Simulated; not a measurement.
# Mode Grüneisen parameters of Al

Aluminum (Al, space group Fm3̄m, No. 225), with a = 3.982 Å. Phonons computed with LDA by density-functional perturbation theory on 4 × 4 × 4 wavevectors (a plane-wave cutoff of 420 eV and 20 × 20 × 20 k-points).

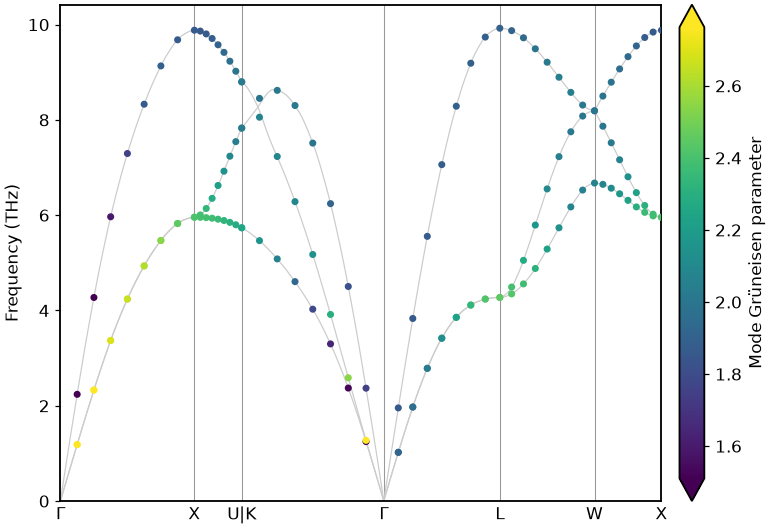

The Grüneisen parameter of a mode, −d ln ω / d ln V, tells how its frequency responds to a change of volume; here it comes from phonons at 98.5 and 101.5 % of the volume. Apart from Γ itself it runs on this path from 1.35 (between Γ and X, about 12 % of the way from Γ, 2.24 THz) to 2.84 (between Γ and X, about 12 % of the way from Γ, 1.18 THz). All the modes shown soften when the crystal expands.

Run time: 27 s on 8 threads of Arm Neoverse V1, shared host (DFPT phonons, LDA, Al, 1 atom, k-mesh 20×20×20, cutoff 420 eV, q-mesh 4×4×4).
